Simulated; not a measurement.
**Geometry relaxation of ZnSe**

- system: ZnSe (2 atoms in the cell)
- method: DFT PBEsol, scalar-relativistic, plane waves, PAW, no spin polarisation

The structure derives from an entry of the Crystallography Open Database. Figures and captions count atoms from 1; the log counts them from 0 in places.

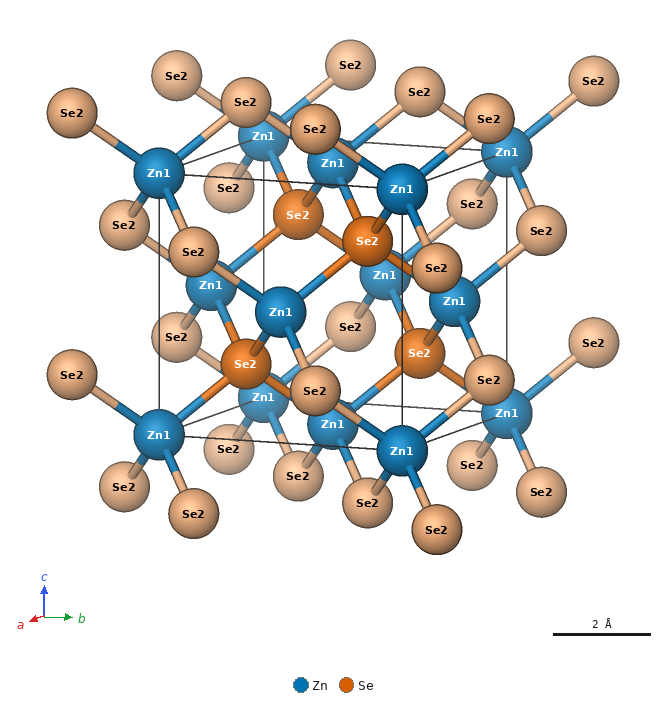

**Figure 1.** The input geometry (ball-and-stick view of the cell 4 times as large as that of the calculation, set on its symmetry axes, seen slightly off an axis; neighbours outside the cell are drawn fainter; atoms are numbered from 1 in the order of the input). Near neighbours in the crystal (not all of them lie inside the picture): Zn has 4 Se at 2.39 Å; Se has 4 Zn at 2.39 Å.

### Input file
```yaml
crystal:
  lattice:
    - [0.0, 2.75546386, 2.75546386]
    - [2.75546386, 0.0, 2.75546386]
    - [2.75546386, 2.75546386, 0.0]
  atoms:
    - { symbol: Zn, position: [0.0, 0.0, 0.0] }
    - { symbol: Se, position: [0.25, 0.25, 0.25] }
basis:
  ecutwfc: 420
kpoints:
  mp_grid: { grid: [8, 8, 8] }
hamiltonian:
  xc: pbesol
scf:
  occupations: { method: fixed }
output:
  forces: true
  stress: true
  eigenvalues: true
relax:
  adjacent_minimum: "off"
  f_tol: 0.001
  max_steps: 60
  cell: { stress_tol: 0.02, p_target: 15.0 }
```

Launched with:
```bash
dft run input.yaml --threads 1 --pin off --max-ram 2560MiB --backend cpu --events-out ev --progress --plain --runs-dir out
```

### What the program printed
```
Engine: dft, x86_64-unknown-linux-gnu
Pseudopotentials: kind: paw
Pseudopotential: Zn, paw, valence charge 12, recommended cutoff 420 eV (normal), Zn.paw
Pseudopotential: Se, paw, valence charge 16, recommended cutoff 420 eV (normal), Se.paw
Functional definition: PBEsol
  exchange = pbesol_x
  correlation = pbesol_c
Crystal: 2 atoms, lattice volume = 41.842 Å³
Basis set: ecut = 420 eV, 869 PW (Γ), exchange–correlation on 54×54×54 points (8 copies of the dense FFT grid, shifted against one another)
Bands: 18, of which v1, the nominal top of the filled ones, is band 14 counted from 1 (13 counted from 0)
Symmetry: 24 space group operations
Space group: F-43m (ITA 216), of the structure as read, at distance tolerance 3.5e-5 Å
k-points: 29 of 512 (time reversal used)
Non-local potential: Zn, projectors of the file, l = 0: 2, l = 1: 2, l = 2: 3, l = 3: 1
Non-local potential: Se, projectors of the file, l = 0: 2, l = 1: 2, l = 2: 3, l = 3: 1
PAW form: soft (Blöchl's): semilocal exchange-correlation on the pseudo side does not see the compensation charge
PAW frozen core: Zn, regenerated for the run's functional, and the local potential with it (the file was generated under x = pbe(κ = 0.804, μ = 0.2195149727645171), c = pbe(β = 0.06672455060314922))
PAW frozen core: Se, regenerated for the run's functional, and the local potential with it (the file was generated under x = pbe(κ = 0.804, μ = 0.2195149727645171), c = pbe(β = 0.06672455060314922))
PAW one-centre angular grid: Zn, 590 points (default); XC on 64 Gauss nodes
PAW one-centre angular grid: Se, 590 points (default); XC on 64 Gauss nodes
Initial density: superposition of atomic densities (neutral atoms: chi_scale 0, normalization atom), corrected by the library's trained network
Initial wavefunctions: pseudopotential atomic-orbital guess
Functional: x = pbesol(κ = 0.804, μ = 0.12345679012345678), c = pbesol(β = 0.046)
SCF iter   1: F=—  HF=-8706.415059 eV  |F-HF|=—  |Δ(HF+E_count)|=         —  Δρ=4.12e-3  dr2=6.29e-3  ethr=1.77e-3  ⟨swp⟩=5.0  Hψ=2410  notcnv=0  defer=49
preconditioner: auto → none  [insulator: Δε(μ)=1.479 eV  Ē_g=12.249 eV  n_scr=14 (ndim 8)  ℏωp=24.4 eV  f_vac=0.092  ε∞_Penn≈5.0]
SCF iter   2: F=—  HF=-8706.412769 eV  |F-HF|=—  |Δ(HF+E_count)|=   2.29e-3  Δρ=1.08e-3  dr2=3.22e-4  ethr=2.25e-5  ⟨swp⟩=2.1  Hψ=1068  notcnv=0  defer=53
SCF iter   3: F=—  HF=-8706.412665 eV  |F-HF|=—  |Δ(HF+E_count)|=   1.04e-4  Δρ=8.87e-4  dr2=1.83e-4  ethr=1.15e-6  ⟨swp⟩=2.0  Hψ=827  notcnv=0  defer=53
SCF iter   4: F=—  HF=-8706.412635 eV  |F-HF|=—  |Δ(HF+E_count)|=   3.00e-5  Δρ=3.50e-4  dr2=2.84e-5  ethr=6.52e-7  ⟨swp⟩=2.0  Hψ=664  notcnv=0  defer=4
SCF iter   5: F=—  HF=-8706.412638 eV  |F-HF|=—  |Δ(HF+E_count)|=   2.81e-6  Δρ=7.91e-5  dr2=1.44e-6  ethr=1.01e-7  ⟨swp⟩=2.8  Hψ=819  notcnv=0
SCF iter   6: F=-8706.412638 eV  HF=-8706.412638 eV  |F-HF|=7.29e-9  |Δ(HF+E_count)|=   3.78e-7  Δρ=9.17e-6  dr2=2.30e-8  ethr=3.57e-10  ⟨swp⟩=5.9  Hψ=2959  notcnv=0
SCF 1 converged in 6 iterations: F = -8706.412638 eV  dr2 = 2.30e-8
  greatest PAW one-centre occupation: 1.000 electrons in one spin orbital (limit 2), on the Se atom at site 1 (counted from 0), in its partial waves of l = 2
relax step   1: F+E_penalty+E_count = -8706.41263817 eV  Δ(F+E_penalty+E_count) = +0.000e0 eV  max|allowed force component| = 1.411e-16 eV/Å  Δτ_max = 0.0000 Å  P = +4.996 GPa  Ω = 41.842 Å³  (6 SCF iters, dr2 threshold 1.00e-7 eV, accepted)
Crystal: 2 atoms, lattice volume = 38.104 Å³
Basis set: ecut = 420 eV, 725 PW (Γ), exchange–correlation on 54×54×54 points (8 copies of the dense FFT grid, shifted against one another)
Initial density: handed on by an earlier stage of this run
Initial wavefunctions: those handed on with the density
iter 1 solved again at ethr=1.63e-5 eV; its pass at ethr=3.10e-3 eV (dr2=4.57e-3 eV) is discarded
SCF iter   1: F=—  HF=-8706.191482 eV  |F-HF|=—  |Δ(HF+E_count)|=         —  Δρ=4.04e-3  dr2=4.73e-3  ethr=1.63e-5  ⟨swp⟩=2.4  Hψ=3148  notcnv=0  defer=51
preconditioner: auto → none  [insulator: Δε(μ)=1.904 eV  Ē_g=12.839 eV  n_scr=14 (ndim 8)  ℏωp=25.5 eV  f_vac=0.041  ε∞_Penn≈5.0]
SCF iter   2: F=—  HF=-8706.190708 eV  |F-HF|=—  |Δ(HF+E_count)|=   7.74e-4  Δρ=1.88e-3  dr2=9.30e-4  ethr=1.63e-5  ⟨swp⟩=2.1  Hψ=601  notcnv=0  defer=53
SCF iter   3: F=—  HF=-8706.190665 eV  |F-HF|=—  |Δ(HF+E_count)|=   4.24e-5  Δρ=1.93e-4  dr2=1.09e-5  ethr=3.32e-6  ⟨swp⟩=2.2  Hψ=859  notcnv=0  defer=53
SCF iter   4: F=—  HF=-8706.190671 eV  |F-HF|=—  |Δ(HF+E_count)|=   5.07e-6  Δρ=1.25e-4  dr2=5.06e-6  ethr=3.89e-8  ⟨swp⟩=2.1  Hψ=942  notcnv=0  defer=19
SCF iter   5: F=—  HF=-8706.190668 eV  |F-HF|=—  |Δ(HF+E_count)|=   2.39e-6  Δρ=3.30e-5  dr2=3.25e-7  ethr=1.81e-8  ⟨swp⟩=2.0  Hψ=754  notcnv=0  defer=8
SCF iter   6: F=-8706.190668 eV  HF=-8706.190668 eV  |F-HF|=4.02e-8  |Δ(HF+E_count)|=   3.02e-7  Δρ=8.54e-6  dr2=2.25e-8  ethr=7.14e-10  ⟨swp⟩=7.4  Hψ=2840  notcnv=0
SCF 2 converged in 6 iterations: F = -8706.190668 eV  dr2 = 2.25e-8
relax step   2: F+E_penalty+E_count = -8706.19066778 eV  Δ(F+E_penalty+E_count) = +2.220e-1 eV  max|allowed force component| = 2.197e-17 eV/Å  Δτ_max = 0.0000 Å  P = +14.946 GPa  Ω = 38.104 Å³  energy of the carried Pulay correction = +1.486e-3 eV  (6 SCF iters, dr2 threshold 2.00e-7 eV, accepted)
Crystal: 2 atoms, lattice volume = 38.086 Å³
iter 1 solved again at ethr=7.50e-10 eV; its pass at ethr=3.10e-3 eV (dr2=2.10e-7 eV) is discarded
SCF iter   1: F=—  HF=-8706.188955 eV  |F-HF|=—  |Δ(HF+E_count)|=         —  Δρ=2.70e-5  dr2=2.11e-7  ethr=7.50e-10  ⟨swp⟩=2.8  Hψ=2752  notcnv=0
preconditioner: auto → none  [insulator: Δε(μ)=1.912 eV  Ē_g=12.829 eV  n_scr=14 (ndim 8)  ℏωp=25.5 eV  f_vac=0.055  ε∞_Penn≈5.0]
SCF iter   2: F=—  HF=-8706.188960 eV  |F-HF|=—  |Δ(HF+E_count)|=   4.42e-6  Δρ=1.18e-5  dr2=4.42e-8  ethr=7.50e-10  ⟨swp⟩=2.0  Hψ=928  notcnv=0
SCF iter   3: F=-8706.188960 eV  HF=-8706.188960 eV  |F-HF|=2.35e-9  |Δ(HF+E_count)|=   1.63e-8  Δρ=3.20e-6  dr2=2.83e-9  ethr=2.57e-11  ⟨swp⟩=5.7  Hψ=2830  notcnv=0
SCF 3 converged in 3 iterations: F = -8706.188960 eV  dr2 = 2.83e-9
relax step   3: F+E_penalty+E_count = -8706.18895953 eV  Δ(F+E_penalty+E_count) = +1.708e-3 eV  max|allowed force component| = 6.129e-17 eV/Å  Δτ_max = 0.0000 Å  P = +15.007 GPa  Ω = 38.086 Å³  energy of the carried Pulay correction = +1.494e-3 eV  (3 SCF iters, dr2 threshold 7.21e-9 eV, accepted)
Initial wavefunctions: pseudopotential atomic-orbital guess (no wavefunctions were taken with the density)
iter 1 solved again at ethr=2.79e-8 eV; its pass at ethr=3.10e-3 eV (dr2=7.80e-6 eV) is discarded
SCF iter   1: F=—  HF=-8706.187522 eV  |F-HF|=—  |Δ(HF+E_count)|=         —  Δρ=1.37e-4  dr2=1.79e-6  ethr=2.79e-8  ⟨swp⟩=3.1  Hψ=3728  notcnv=0  defer=51
preconditioner: auto → none  [insulator: Δε(μ)=1.911 eV  Ē_g=12.829 eV  n_scr=14 (ndim 8)  ℏωp=25.5 eV  f_vac=0.052  ε∞_Penn≈5.0]
SCF iter   2: F=—  HF=-8706.187527 eV  |F-HF|=—  |Δ(HF+E_count)|=   4.46e-6  Δρ=1.59e-4  dr2=4.33e-6  ethr=6.41e-9  ⟨swp⟩=2.0  Hψ=928  notcnv=0  defer=33
SCF iter   3: F=—  HF=-8706.187527 eV  |F-HF|=—  |Δ(HF+E_count)|=   4.82e-7  Δρ=4.85e-5  dr2=6.61e-7  ethr=6.41e-9  ⟨swp⟩=2.0  Hψ=757  notcnv=0  defer=33
SCF iter   4: F=—  HF=-8706.187527 eV  |F-HF|=—  |Δ(HF+E_count)|=   5.33e-7  Δρ=8.33e-6  dr2=1.31e-8  ethr=2.36e-9  ⟨swp⟩=2.0  Hψ=754  notcnv=0  defer=33
SCF iter   5: F=—  HF=-8706.187527 eV  |F-HF|=—  |Δ(HF+E_count)|=  7.29e-10  Δρ=2.35e-6  dr2=7.54e-10  ethr=4.67e-11  ⟨swp⟩=2.0  Hψ=910  notcnv=0  defer=33
SCF iter   6: F=—  HF=-8706.187527 eV  |F-HF|=—  |Δ(HF+E_count)|=  4.95e-10  Δρ=2.47e-7  dr2=5.73e-12  ethr=2.69e-12  ⟨swp⟩=3.0  Hψ=812  notcnv=0  defer=33
SCF iter   7: F=-8706.187527 eV  HF=-8706.187527 eV  |F-HF|=1.82e-12  |Δ(HF+E_count)|=  9.09e-12  Δρ=1.97e-8  dr2=7.14e-14  ethr=1.00e-12  ⟨swp⟩=6.9  Hψ=2592  notcnv=0
SCF 4 converged in 7 iterations: F = -8706.187527 eV  dr2 = 7.14e-14
relax step   4: F+E_penalty+E_count = -8706.18752666 eV  Δ(F+E_penalty+E_count) = +1.433e-3 eV  max|allowed force component| = 6.187e-17 eV/Å  Δτ_max = 0.0000 Å  P = +15.000 GPa  Ω = 38.086 Å³  stress off target by 2.51e-4 GPa  SCF on the basis re-selected at this cell (its energy is not comparable with the rows above)  (7 SCF iters)
```

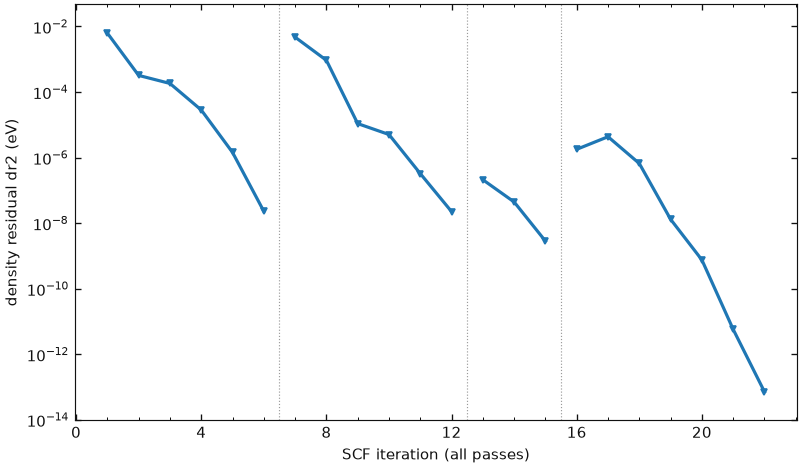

**Figure 2.** Convergence of the self-consistent field: density residual dr2 against the SCF iteration. The dotted lines part the SCF passes of the relaxation: geometry steps, rejected trials and re-solves on a re-selected basis. The passes take 6, 6, 3 and 7 iterations.

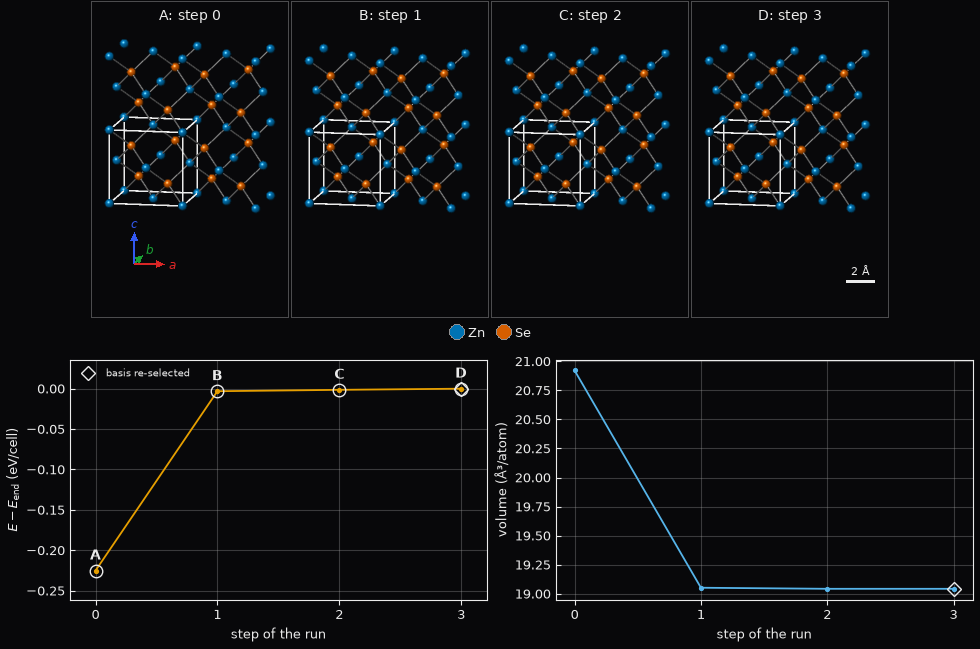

**Figure 3.** Frames of the relaxation (ball-and-stick view of the cell 4 times as large as that of the calculation, set on its symmetry axes, repeated 2 × 1 × 2, seen slightly off an axis) above the curves, on which the letters mark them (the first geometry is step 0 here and step 1 in the log).

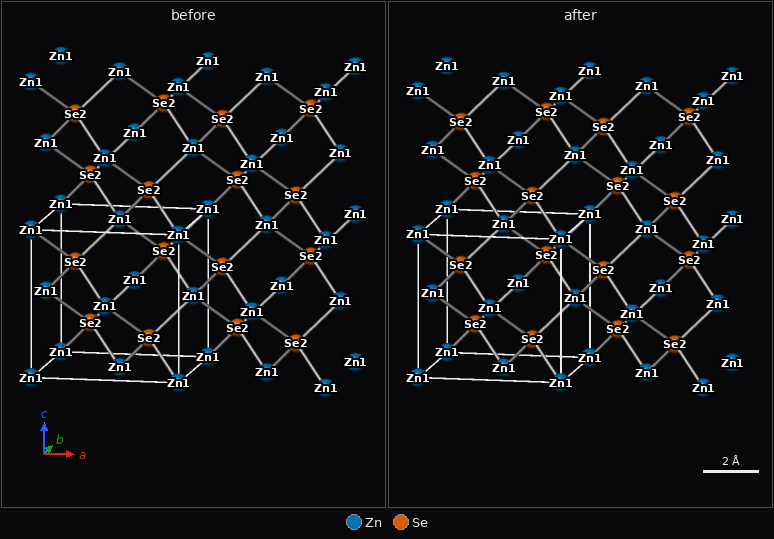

**Figure 4.** Before (left) and after (right) the relaxation, at one scale (ball-and-stick view of the cell 4 times as large as that of the calculation, set on its symmetry axes, repeated 2 × 1 × 2, seen slightly off an axis). After 2 geometry steps the energy has risen by 0.224 eV per cell of the calculation. With the target pressure of 15 GPa, the enthalpy E + pV changes by −0.128 eV per cell of the calculation. All forces vanish by symmetry, so only the cell relaxes. Pressure: 5.00 GPa at the start and 15.00 GPa at the end. No atom moves by more than 0.005 Å relative to the cell. The drawn cell changes as follows: a = b = c 5.511 → 5.341 Å (−3.1 %); the volume changes by −9.0 %. Distances before and after: Zn1–Se2 2.386 → 2.313 Å. The space group stays F-43m (No. 216). A last SCF at the same geometry on a re-selected plane-wave basis shifts the energy by +1.4 meV per cell of the calculation. (Atoms are counted from 1 in the order of the input.)

```
basis re-selected at this cell: Δ(F+E_penalty+E_count) = +1.433e-3 eV, ΔP = -0.008 GPa vs the last step (what re-selecting the basis moved, of the pressure what is left beyond the Pulay correction that the steps carried, after the strain that the cell walked since its last selection, with what the two solves' SCF thresholds leave and, on support functions, any second-order correction that the steps lacked; it is no measure of the basis error at this ecutwfc). This SCF's stress stands 2.51e-4 GPa from its target on what of the cell is left free (relax.cell.stress_tol is 2.00e-2 GPa) and its largest allowed force component is 6.19e-17 eV/Å (relax.f_tol is 1.00e-3 eV/Å): within both
SCF converged after 7 iterations
Free energy (F): -8706.187527 eV
Harris-Foulkes:  -8706.187527 eV  (|F-HF|=1.82e-12)
Internal energy: -8706.187527 eV  (E = F + TS)
E sigma→0 (E₀):  -8706.187527 eV
Fermi energy:    9.350636 eV
--- Per-component energies (eV) ---
  E_band       = -327.720602
  E_kinetic    = 254.986312
  E_local      = -4120.987251  (includes V_loc(G=0)·N_el)
  E_nonlocal   = 20.894789
  E_hartree    = 1922.830544
  E_xc         = -241.954849
  E_vxc        = -154.453134  (∫ρ·V_xc dr)
  E_paw        = -3656.335550  (= ΣΔE_a)
  E_vpaw       = -173.821367  (= ΣTr[D̂ρ^β])
  E_aug_tail   = -0.001028  (compensation charges beyond the density's cutoff)
  E_ewald      = -2887.426299
  E_core_change = 1.805805  (= ΣΔE_core)
  E_smearing   = -0.000000  (= −TS)
  E_closure    = -0.000000  (closes the sum)
  Σ components = -8706.187527   (vs F -8706.187527, Δ=0.00e0)
--- Forces (eV/Å), atoms counted from 1 ---
  atom   1  Zn     0.00000000    -0.00000000    -0.00000000
  atom   2  Se    -0.00000000     0.00000000     0.00000000
  max |Σ_I F_I| component: 7.05e-17 eV/Å
--- Stress (GPa, compression-positive) ---
       14.999749       0.000000       0.000000
        0.000000      14.999749       0.000000
        0.000000       0.000000      14.999749
  P = ⅓ Tr σ = 14.9997 GPa (149.997 kbar)
--- Band table (eV; the first three rows and the last of 29) ---
  k-point 0: bands = ["-38.0066", "-38.0066", "-38.0066", "-37.9980", "-37.9980", "-5.2656", "1.9709", "1.9709", "1.9709", "2.5265", "2.5265", "9.3506", "9.3506", "9.3506", "11.2616", "14.9806", "14.9806", "14.9806"]
  k-point 1: bands = ["-38.0066", "-38.0066", "-38.0066", "-37.9980", "-37.9980", "-5.1262", "1.9623", "1.9941", "1.9941", "2.5237", "2.5237", "7.8666", "9.1370", "9.1370", "12.1987", "15.0799", "15.3052", "15.3052"]
  k-point 2: bands = ["-38.0066", "-38.0064", "-38.0064", "-37.9980", "-37.9980", "-4.7568", "1.9830", "2.0447", "2.0447", "2.5252", "2.5252", "5.7720", "8.6956", "8.6956", "12.4259", "15.7400", "15.7400", "16.3493"]
  k-point 28: bands = ["-38.0065", "-38.0064", "-38.0058", "-37.9981", "-37.9977", "-3.7185", "2.0752", "2.2868", "2.4274", "2.4830", "2.9977", "3.6894", "5.6908", "5.7522", "14.6771", "15.6675", "16.5793", "16.8763"]
--- Relaxed structure (3 steps of the walk, 3 accepted, 1 SCFs on fresh bases) ---
  F+E_penalty+E_count = -8706.18752666 eV   max|allowed force component| = 6.187e-17 eV/Å   (the final SCF, on the basis selected at the relaxed cell)
  cell:  # Å, volume = 38.0858 Å³
    - [1.1974124277304634e-33, 2.670408536241494, 2.670408536241494]
    - [2.670408536241494, 5.120848893060067e-33, 2.670408536241494]
    - [2.670408536241494, 2.670408536241494, 7.08256712572487e-33]
  atoms:
    - { symbol: Zn, position: [-1.1183191170649494e-33, 1.1066699595955228e-33, 1.129968274534376e-33] }
    - { symbol: Se, position: [0.24999999999999997, 0.24999999999999997, 0.24999999999999997] }
```

### Trajectory as extended XYZ (Å, eV, eV/Å), 4 frames, from step=1 to step=4
```
2
Lattice="0.0000 2.7555 2.7555 2.7555 0.0000 2.7555 2.7555 2.7555 0.0000" Properties=species:S:1:pos:R:3:forces:R:3 step=1 energy=-8706.41264 pressure_GPa=5.00
Zn    0.0000    0.0000    0.0000    0.0000   0.0000   0.0000
Se    1.3777    1.3777    1.3777    0.0000   0.0000   0.0000
2
Lattice="0.0000 2.6708 2.6708 2.6708 0.0000 2.6708 2.6708 2.6708 0.0000" Properties=species:S:1:pos:R:3:forces:R:3 step=2 energy=-8706.19067 pressure_GPa=14.95
Zn    0.0000    0.0000    0.0000    0.0000   0.0000   0.0000
Se    1.3354    1.3354    1.3354    0.0000   0.0000   0.0000
2
Lattice="0.0000 2.6704 2.6704 2.6704 0.0000 2.6704 2.6704 2.6704 0.0000" Properties=species:S:1:pos:R:3:forces:R:3 step=3 energy=-8706.18896 pressure_GPa=15.01
Zn    0.0000    0.0000    0.0000    0.0000   0.0000   0.0000
Se    1.3352    1.3352    1.3352    0.0000   0.0000   0.0000
2
Lattice="0.0000 2.6704 2.6704 2.6704 0.0000 2.6704 2.6704 2.6704 0.0000" Properties=species:S:1:pos:R:3:forces:R:3 step=4 energy=-8706.18753 pressure_GPa=15.00
Zn    0.0000    0.0000    0.0000    0.0000   0.0000   0.0000
Se    1.3352    1.3352    1.3352    0.0000   0.0000   0.0000
```

### Key numbers

- outcome: converged
- space group (tolerance 0.01 Å): F-43m (216)
- electrons treated: 28
- free energy: −8706.1875 eV
- Fermi energy: 9.351 eV
- gap on the k-point mesh: 1.91 eV
- pressure: 15.00 GPa
- final volume: 38.09 Å³
- largest force (length of the vector) at the end: under 0.001 eV/Å
- final cell: a = 3.777 Å, b = 3.777 Å, c = 3.777 Å, α = 60.00°, β = 60.00°, γ = 60.00°
- hardware: 1 thread of Intel Xeon @ 2.70GHz, 189 GiB of memory available, shared host
- wall time: 19 s
- peak memory: 0.36 GiB

The cell was relaxed to the target pressure of the input; what is minimised is then the enthalpy E + pV.
